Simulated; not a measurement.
# KFeF3: which magnetic order is lowest, part 2 of 2

A self-consistent run ends on one state, which hangs on the start. Several orders of KFeF3 are therefore started and their energies compared.

Plane-wave spin-polarised DFT; first run at PBE with U = 4.5 eV on Fe d; each input names its own settings.

So far, largest site moment (μB): step 2 (start 1: ferro +) 3.46; step 3 (start 2: antiferro q=(1/2,1/2,1/2) +−) 3.44.

### Step 4. Run 3 (antiferro q=(0,1/2,1/2) +−)

Level of this step: PBE with U = 4.5 eV on Fe d; plane-wave spin-polarised DFT, collinear, PAW, self-consistent single point; PAW set soft_1.

A self-consistent run from these starting moments shows which magnetic state they lead to.

The shells start from the occupation matrices of the lowest run so far, in the hope that the orders share one orbital state.

This order needs a doubled cell of 10 atoms.

This run holds the same structure in another cell (a 8.240 → 4.120 Å, b 5.826 → 8.240 Å, α 60.0 → 45.0°, β 45.0 → 90.0°, γ 45.0 → 90.0°).

Contents of input.yaml:

```yaml
crystal:
  lattice:
    - [4.1198, 0.0, 0.0]
    - [0.0, 8.2396, 0.0]
    - [0.0, 4.1198, 4.1198]
  atoms:
    - { symbol: K, position: [0.5, 0.0, 0.5] }
    - { symbol: K, position: [0.5, 0.5, 0.5] }
    - { symbol: Fe, position: [0.0, 0.0, 0.0], spin: 4.0 }
    - { symbol: Fe, position: [0.0, 0.5, 0.0], spin: -4.0 }
    - { symbol: F, position: [0.5, 0.0, 0.0] }
    - { symbol: F, position: [0.5, 0.5, 0.0] }
    - { symbol: F, position: [0.0, 0.25, 0.0] }
    - { symbol: F, position: [0.0, 0.75, 0.0] }
    - { symbol: F, position: [0.0, 0.75, 0.5] }
    - { symbol: F, position: [0.0, 0.25, 0.5] }
magnetization:
  spin_polarized: true
kpoints:
  mp_grid: { grid: [6, 3, 6] }
hamiltonian:
  xc: pbe
  hubbard:
    occupation_matrices:
      a1_more:
        matrix:
          - [0.9945, 0.0, 0.0, 0.0, 0.0]
          - [0.0, 0.998, 0.0, 0.0, 0.0]
          - [0.0, 0.0, 0.998, 0.0, 0.0]
          - [0.0, 0.0, 0.0, 0.9945, 0.0]
          - [0.0, 0.0, 0.0, 0.0, 0.998]
      a1_less:
        matrix:
          - [0.0922, 0.0027, 0.0, -0.003, 0.0]
          - [0.0027, 0.0303, 0.0, 0.0046, 0.0]
          - [0.0, 0.0, 0.5133, 0.0, -0.4824]
          - [-0.003, 0.0046, 0.0, 0.0887, 0.0]
          - [0.0, 0.0, -0.4824, 0.0, 0.5133]
    sites:
      - { site: 2, l: d, u_eff: 4.5, starting_ns: [{ spin: up, occupation_matrix: a1_more }, { spin: down, occupation_matrix: a1_less }] }
      - { site: 3, l: d, u_eff: 4.5, starting_ns: [{ spin: up, occupation_matrix: a1_less }, { spin: down, occupation_matrix: a1_more }] }
    projectors: ortho-atomic
  pseudopotentials: { kind: paw, paw: { folder: soft_1 } }
scf:
  occupations: { method: fermi_dirac, width: 0.05 }
  lower_state_search: "off"
checkpoint:
  write: ground.run
  compress: false
  write_wavefunctions: false
  write_every: 100000
```

On the command line:

```sh
$ dft run input.yaml --threads 4 --pin off --max-ram 8192MiB --backend cpu --events-out ev --progress --plain --runs-dir out
```

Numbers of over 12 decimals in the logs are rounded to 6 here.

Output:

```text
[...]
Crystal: 10 atoms, lattice volume = 139.849 Å³
Basis set: ecut = 420 eV, 2713 PW (Γ)
Bands: 60, of which v1, the nominal top of the filled ones, is band 46 counted from 1 (45 counted from 0)
Symmetry: 4 space group operations
k-points: 40 of 108
[...]
Starting moments: Σ|m| = 8 μB on 2 of 10 sites
[...]
Free energy (F): -16891.673942 eV
[...]
Internal energy: -16891.673942 eV  (E = F + TS)
E sigma→0 (E₀):  -16891.673942 eV
Fermi energy:    7.790488 eV
[...]
--- Specified on-site occupations, and those of the state reported ---
  electrons in the specified blocks: 12.4416 specified, 12.4382 found
[...]
Occupation matrices written to <dir>
[key lines of the parts left out:]
SCF converged after 22 iterations
Magnetization: 0.0000 μB (46.0000 up, 46.0000 down)
```

It took 3.6 s on 4 threads of AMD EPYC 9R45 (Zen 5), shared host; peak memory 0.91 GiB.

Site moment by atom:

```
atom  site moment (μB)
  K1              0.00
  K2              0.00
 Fe3              3.45
 Fe4             -3.45
  F5              0.05
  F6             -0.05
  F7              0.00
  F8              0.00
  F9              0.00
 F10              0.00
```

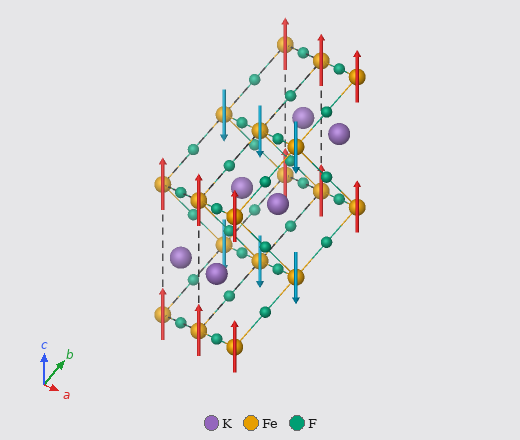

Site moment as arrows, the longest 3.45 μB. Up and down stand for the sign. Arrows give size and sign along the axis of quantisation, drawn up and down the page. The two directions have two colours. 2×1×1 cells are drawn. Some periodic images of atoms are drawn too.

The run ends antiferromagnetic, with moments up to 3.45 μB, 5.97 meV an atom below the first run in free energy.

### Step 5. Start 4: antiferro q=(0,0,1/2) +−

To compare like with like, the orbital state of the lowest run so far is carried over.

The cell is doubled to 10 atoms to hold this order.

This run holds the same structure in another cell (b 8.240 → 4.120 Å, c 5.826 → 8.240 Å, α 45.0 → 90.0°).

input.yaml, the sections that differ from step 4:

```yaml
crystal:
  lattice:
    - [4.1198, 0.0, 0.0]
    - [0.0, 4.1198, 0.0]
    - [0.0, 0.0, 8.2396]
  atoms:
    - { symbol: K, position: [0.5, 0.5, 0.25] }
    - { symbol: K, position: [0.5, 0.5, 0.75] }
    - { symbol: Fe, position: [0.0, 0.0, 0.0], spin: 4.0 }
    - { symbol: Fe, position: [0.0, 0.0, 0.5], spin: -4.0 }
    - { symbol: F, position: [0.5, 0.0, 0.0] }
    - { symbol: F, position: [0.5, 0.0, 0.5] }
    - { symbol: F, position: [0.0, 0.5, 0.0] }
    - { symbol: F, position: [0.0, 0.5, 0.5] }
    - { symbol: F, position: [0.0, 0.0, 0.25] }
    - { symbol: F, position: [0.0, 0.0, 0.75] }
kpoints:
  mp_grid: { grid: [6, 6, 3] }
# magnetization, hamiltonian, scf, checkpoint: as in step 4
```

Output:

```text
[...]
Crystal: 10 atoms, lattice volume = 139.849 Å³
Basis set: ecut = 420 eV, 2763 PW (Γ)
Bands: 60, of which v1, the nominal top of the filled ones, is band 46 counted from 1 (45 counted from 0)
Symmetry: 4 space group operations
k-points: 40 of 108
[...]
Starting moments: Σ|m| = 8 μB on 2 of 10 sites
[...]
Free energy (F): -16891.644576 eV
[...]
Internal energy: -16891.644576 eV  (E = F + TS)
E sigma→0 (E₀):  -16891.644576 eV
Fermi energy:    7.848863 eV
[...]
--- Specified on-site occupations, and those of the state reported ---
  electrons in the specified blocks: 12.4416 specified, 12.4293 found
[...]
Occupation matrices written to <dir>
[key lines of the parts left out:]
SCF converged after 23 iterations
Magnetization: 0.0000 μB (46.0000 up, 46.0000 down)
```

Elapsed: 3.8 s, on 4 threads; peak memory 0.9 GiB.

The run ends antiferromagnetic, with moments up to 3.45 μB, 3.03 meV an atom below the first run in free energy.

### Step 6. Run 5 (ferro +)

An open shell under U can end in several orbital states, so this order is run again from the occupation matrices of the lowest run so far.

Contents of input.yaml:

```yaml
crystal:
  lattice:
    - [4.1198, 0.0, 0.0]
    - [0.0, 4.1198, 0.0]
    - [0.0, 0.0, 4.1198]
  atoms:
    - { symbol: K, position: [0.5, 0.5, 0.5] }
    - { symbol: Fe, position: [0.0, 0.0, 0.0], spin: 4.0 }
    - { symbol: F, position: [0.5, 0.0, 0.0] }
    - { symbol: F, position: [0.0, 0.5, 0.0] }
    - { symbol: F, position: [0.0, 0.0, 0.5] }
magnetization:
  spin_polarized: true
kpoints:
  mp_grid: { grid: [6, 6, 6] }
hamiltonian:
  xc: pbe
  hubbard:
    occupation_matrices:
      a1_more:
        matrix:
          - [0.9945, 0.0, 0.0, 0.0, 0.0]
          - [0.0, 0.998, 0.0, 0.0, 0.0]
          - [0.0, 0.0, 0.998, 0.0, 0.0]
          - [0.0, 0.0, 0.0, 0.9945, 0.0]
          - [0.0, 0.0, 0.0, 0.0, 0.998]
      a1_less:
        matrix:
          - [0.0922, 0.0027, 0.0, -0.003, 0.0]
          - [0.0027, 0.0303, 0.0, 0.0046, 0.0]
          - [0.0, 0.0, 0.5133, 0.0, -0.4824]
          - [-0.003, 0.0046, 0.0, 0.0887, 0.0]
          - [0.0, 0.0, -0.4824, 0.0, 0.5133]
    sites:
      - { site: 1, l: d, u_eff: 4.5, starting_ns: [{ spin: up, occupation_matrix: a1_more }, { spin: down, occupation_matrix: a1_less }] }
    projectors: ortho-atomic
  pseudopotentials: { kind: paw, paw: { folder: soft_1 } }
scf:
  occupations: { method: fermi_dirac, width: 0.05 }
  lower_state_search: "off"
checkpoint:
  write: ground.run
  compress: false
  write_wavefunctions: false
  write_every: 100000
```

Output:

```text
[...]
Crystal: 5 atoms, lattice volume = 69.924 Å³
Basis set: ecut = 420 eV, 1357 PW (Γ)
Bands: 30, of which v1, the nominal top of the filled ones, is band 23 counted from 1 (22 counted from 0)
Symmetry: 4 space group operations
k-points: 80 of 216
[...]
Starting moments: Σ|m| = 4 μB on 1 of 5 sites
[...]
Free energy (F): -8445.807140 eV
[...]
Internal energy: -8445.807140 eV  (E = F + TS)
E sigma→0 (E₀):  -8445.807140 eV
Fermi energy:    7.771912 eV
[...]
--- Specified on-site occupations, and those of the state reported ---
  electrons in the specified blocks: 6.2208 specified, 6.2097 found
[...]
Occupation matrices written to <dir>
[key lines of the parts left out:]
SCF converged after 13 iterations
Magnetization: 4.0000 μB (25.0000 up, 21.0000 down)
```

Run time: 2.2 s. Hardware: 4 threads; peak memory 0.61 GiB.

The run ends ferromagnetic, with moments up to 3.46 μB.

It ends on the same state as the earlier run of this order.

### Step 7. Ranking

Lowest of the starts tried; no proof of the ground state. Ranking, by row:

```
                 typed order        final state  order kept  energy over the lowest (meV an atom)  energy (meV a magnetic atom)  largest moment (μB)  net moment (μB a cell)  atoms
antiferro q=(1/2,1/2,1/2) +-  antiferromagnetic         yes                                     0                             0                3.439                       0     10
  antiferro q=(0,1/2,1/2) +-  antiferromagnetic         yes                                 2.682                         13.41                3.447                       0     10
    antiferro q=(0,0,1/2) +-  antiferromagnetic         yes                                 5.619                         28.09                3.455                       0     10
                     ferro +      ferromagnetic         yes                                 8.649                         43.24                3.464                       4      5
```

### Step 8. Check by the couplings

Couplings from a run on the lowest state (constrained moments), the nearest shells, then any above a tenth of the largest J:

```
 pair  distance (Å)  mean J (meV)  range within the shell (meV)
Fe–Fe          4.12         -3.59                         0.089
Fe–Fe          5.83       -0.0344                         0.010
Fe–Fe          7.14      -0.00121                             0
Fe–Fe          8.24        0.0254                             0
Fe–Fe          9.21        1.8e-4                             0
```

With E = −Σ J e·e over ordered pairs, summed pair by pair out to 10.09 Å, the orders cost (meV a magnetic atom):

```
                 typed order  self-consistent  from the couplings
antiferro q=(1/2,1/2,1/2) +-              0.0                 0.0
  antiferro q=(0,1/2,1/2) +-             13.4                13.9
    antiferro q=(0,0,1/2) +-             28.1                28.0
                     ferro +             43.2                43.1
```

### Step 9. What came out

```json
{
 "lowest state found": "antiferromagnetic (typed antiferro q=(1/2,1/2,1/2) +−)",
 "largest site moment in that state": "3.44 μB",
 "net moment a cell in that state": "0 μB",
 "next state": "antiferromagnetic, 13.4 meV a magnetic atom higher"
}
```

**Reading.** Of the runs that finished, the antiferromagnetic state from the start «antiferro q=(1/2,1/2,1/2) +−» lies lowest, with moments up to 3.44 μB, 13 meV a magnetic atom below the next, another antiferromagnetic state. The moments on Fe change by no more than 1 % between the orders, so they keep their size. The couplings rank the orders as the self-consistent runs do; the largest miss is 0.533 meV, on an order at 13.4 meV.

To bear in mind: Only 4 distinct collinear end states were compared; further patterns, canted and longer-period orders are not in the ranking. The cell is a database entry; whether it is the phase that this substance takes at low temperature was not checked, so the results belong to this structure alone. The program's own search for lower states was off in the run that this rests on.

[Logs and program files are shortened in this print: banners, set-up blocks, solver, clock and traceback lines can be left out without a mark of their own.]

[Logs are printed without paths, hosts, clocks, repeated set-up lines and the standing remarks that a program may print on its own settings, such as how far it seeks lower states.]

[Hosts, paths, dates, database ids (printed as entryN), source tags and the programs' standing remarks are cut or masked in the printed files.]

[Where a cell is said to come from a database of computed structures, the database is the Materials Project.]
